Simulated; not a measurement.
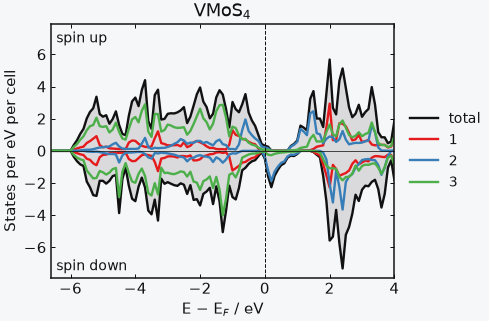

Density of states. Energies are counted from the Fermi level. The partial curves are projected on Löwdin-orthogonalised atomic shells. Spin-down states are drawn negative.

The material is VMoS₄, space group P-6m2, 6 atoms in the cell; a = 3.18 Å, b = 3.18 Å, c = 13.97 Å, α = 90.00°, β = 90.00°, γ = 120.00°.

Level of theory: DFT PBE, scalar-relativistic, plane waves, PAW, spin-polarised, 12×12×4 k mesh, 420 eV cutoff.

Assign each number in the legend. The candidates: Mo 4d, S 3p, V 3d.

1 is Mo 4d; 2 is V 3d; 3 is S 3p.

What is the density of states at the Fermi level?

It is a metal. The density of states at the Fermi level isn't well fixed here: it changes fast, and within 0.3 eV it runs from 0.5 to 2.3 per eV and cell.

The structure is an invented one, so it need not be a known or stable phase.

Run time: the run behind this (6 atoms in its input, 3 SCF iterations) took 4 min on one thread of Intel Xeon at 2.7 GHz, with a peak memory of 0.85 GiB. The host was shared with other jobs. The program was a development build.
